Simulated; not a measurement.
# TiO₂: Seebeck coefficient, conductivity and power factor with electrons

TiO₂ (space group R3̄m, No. 166); a = 2.958 Å and c = 17.659 Å, at 600 K. Bands from the unnamed code (r²SCAN, 12 × 12 × 12 k-points) were interpolated to a fine mesh. The Boltzmann equation is solved for rigid bands with a constant relaxation time τ. The cell was relaxed with PBEsol.

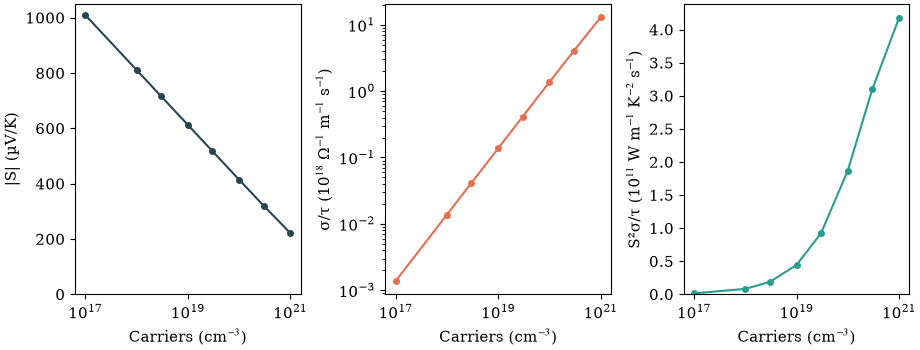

More electrons conduct better but lower |S|; S²σ weighs the two. Here S²σ/τ still rises at 10²¹ cm⁻³, the heaviest doping shown, where |S| is 221 µV/K. To turn this into a power factor one needs τ, which these bands don't give: with τ = 10 fs it would be 42 µW cm⁻¹ K⁻². Dopants may not dissolve in such amounts. This is not the usual form of TiO₂, which has the space group P4₂/mnm.

Unless a measurement is named, the values are calculated.

Measured cost of this study's runs, whether or not they are used above (unnamed code, r2SCAN, TiO2, 3 atoms, k-mesh 9×9×9, cutoff 600 eV), all on 4 threads of Arm Neoverse V2, shared host:

| run | dense mesh | runs | wall time |
| --- | --- | --- | --- |
| SCF | – | 1 | 3.6 s |
| SCF, dense-mesh levels and bands, from a saved state | 12×12×12 | 1 | 5.9 s |
| SCF and states at listed k-points, from a saved state | – | 3 | 2.7 to 6.8 s each |

Each time is that of one step. Some steps read the files of earlier runs, which need not all be listed here.
